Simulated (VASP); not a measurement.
# Electron bands of Ir

Iridium (Ir), cubic, space group Fm3̄m (No. 225), with a = 3.845 Å. The plot shows bands computed with r²SCAN in VASP (12 × 12 × 12 k-points). Zero is the Fermi level.

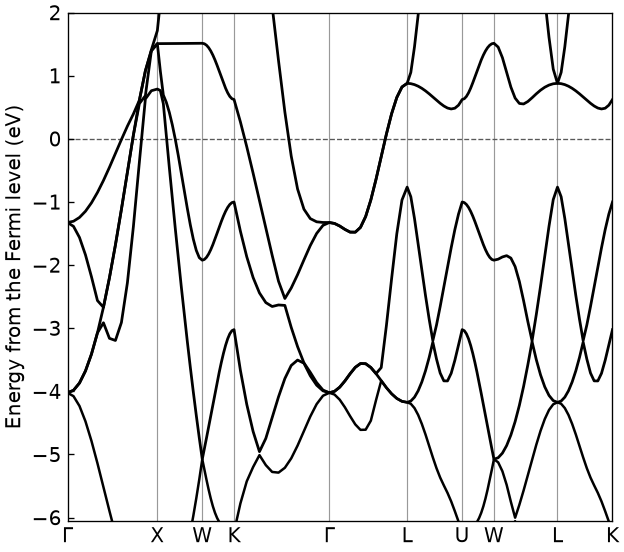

Four bands cross the Fermi level on these lines, so there is no gap. The lowest of them runs from −5.08 eV at W to 0.79 eV at X. Another, higher up, runs from −4.02 eV at Γ to 1.51 eV at X. No spin–orbit coupling is included, which for Ir changes the bands noticeably.

Run time: 25 s on 2 MPI ranks of Intel Xeon 6975P-C (Granite Rapids), shared host (VASP, SCF and bands, r2SCAN+rVV10, Ir, 1 atom, k-mesh 12×12×12, cutoff 400 eV).
